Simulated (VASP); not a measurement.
# GaN: crystal structure

GaN in the hexagonal space group P6₃mc, a = 3.219 Å and c = 5.243 Å. This is the relaxed structure, by PBE in VASP.

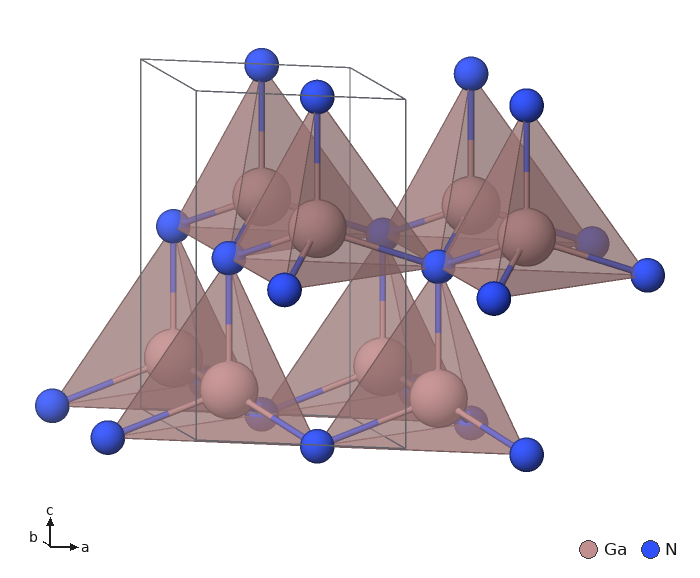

The Ga atoms sit inside the shaded polyhedra. The frame is the conventional cell. Atoms beyond the cell are drawn where they complete the neighbours of those inside.

Around each Ga lie four N, at the corners of a tetrahedron, 1.97–1.98 Å away. The GaN₄ tetrahedra share corners with one another. Each N is bound to four Ga. The bonds link all atoms into one three-dimensional net.

The conventional cell holds 2 formula units in 47.0 Å³, which makes a density of 5.91 g/cm³.

Measured cost: 19 s on 8 MPI ranks of Intel Xeon Platinum 8559C (Emerald Rapids), shared host (VASP, cell relaxation, PBE, GaN, 4 atoms, k-mesh 8×8×4, cutoff 520 eV).
